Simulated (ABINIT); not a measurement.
# Structure of WP₂

WP₂, monoclinic, space group C2/m (No. 12), with a = 8.420 Å, b = 3.137 Å, c = 7.409 Å and β = 119.2°. The picture shows the structure after relaxing cell and atoms with LDA in ABINIT.

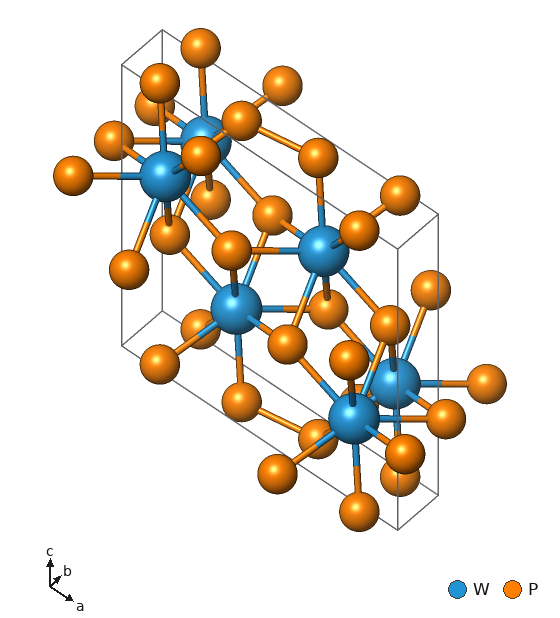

The frame is the conventional cell. Atoms beyond the cell are drawn where they complete the neighbours of those inside.

Around each W lie eight P, six at 2.44–2.51 Å and two at 2.61 Å. Taken together, the bonds run through the whole crystal in three dimensions.

With 4 formula units in a cell of 170.8 Å³ the density is 9.56 g/cm³.

Run time: 20 min on 4 MPI ranks of Arm Neoverse V1, shared host (ABINIT, relax cell and atoms, LDA, P2W, 6 atoms, k-mesh 8×8×4, cutoff 544.2 eV).
